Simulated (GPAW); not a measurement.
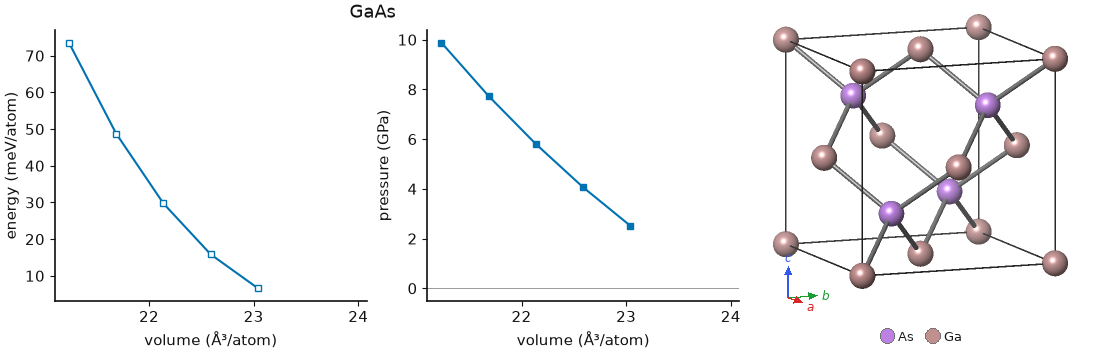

The figure shows the energy and pressure against volume for GaAs, space group F-43m (No. 216). The conventional cell is drawn beside the plot.

Cell as given: a = 3.998 Å, b = 3.998 Å, c = 3.998 Å, α = 60.00°, β = 60.00°, γ = 60.00°; 2 atoms.

How it was computed, with GPAW 26.7.0: PAW DFT in plane waves, on a grid or in atomic orbitals, no spin polarisation; energies at scaled volumes of the given cell, shape and fractions fixed, counted from the fit's minimum, third-order Birch-Murnaghan fit. Level: PW91.

- k mesh: 8×8×8
- occupations: Fermi–Dirac
- smearing width: 0.05 eV
- potentials: PAW data sets made by gpaw setup for the functional
- wave cutoff: 600 eV
- program settings: basis pw

The points at volume 23.49 Å³/atom and 23.95 Å³/atom are left out of the plot. What values does the calculation give there?

```tsv
volume (Å³/atom)	energy (meV/atom)	pressure (GPa)
23.49	1.46	1.13
23.95	0.01	-0.08
```

Caveats: the fit and the printed pressures don't fully agree, or the minimum lies near the end of the range.

Time and hardware: the PW91 equation of state behind this (2 atoms in its input) took 3.2 min of wall time on one thread of Intel Xeon at 2.5 GHz (Skylake/Cascade Lake). The host was shared with other jobs.
